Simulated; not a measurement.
# Atomic motion in the optical modes of Cu₂Se

Cu₂Se (space group Fm3̄m, No. 225), with a = 5.718 Å. Drawn are two of the zone-centre modes. The arrows give direction and relative size of each atom's displacement. Modes computed with PBEsol by linear response (a plane-wave cutoff of 420 eV and 12 × 12 × 12 k-points), at the computed lattice constants.

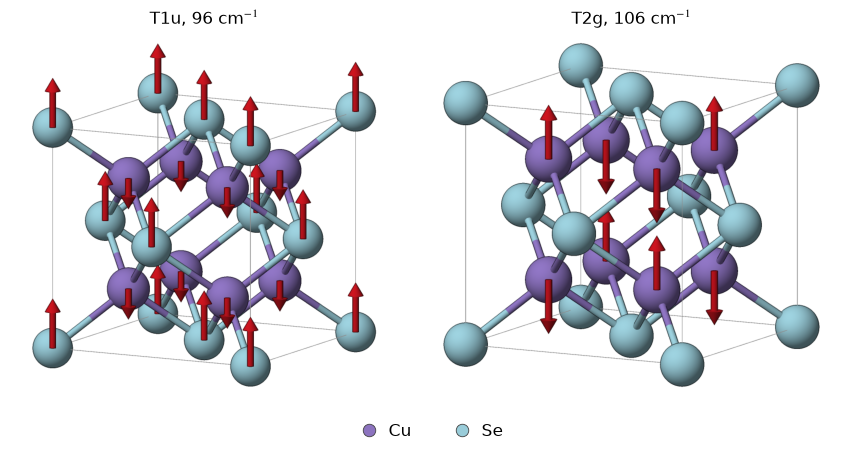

The T1u mode at 96 cm⁻¹ is threefold, so the motion can also point elsewhere; in it Se has 62 % of the kinetic energy. The T2g mode at 106 cm⁻¹ is threefold, so the motion can also point elsewhere; in it only Cu atoms move.

Away from the zone centre this structure has imaginary frequencies with PBEsol, so it isn't stable at this level.

Whether Cu₂Se takes this structure at room conditions isn't tested here.

The run (DFPT phonons, PBEsol, Cu2Se, 3 atoms, k-mesh 12×12×12, cutoff 420 eV) took 25 s on 4 threads of Arm Neoverse V1, shared host.
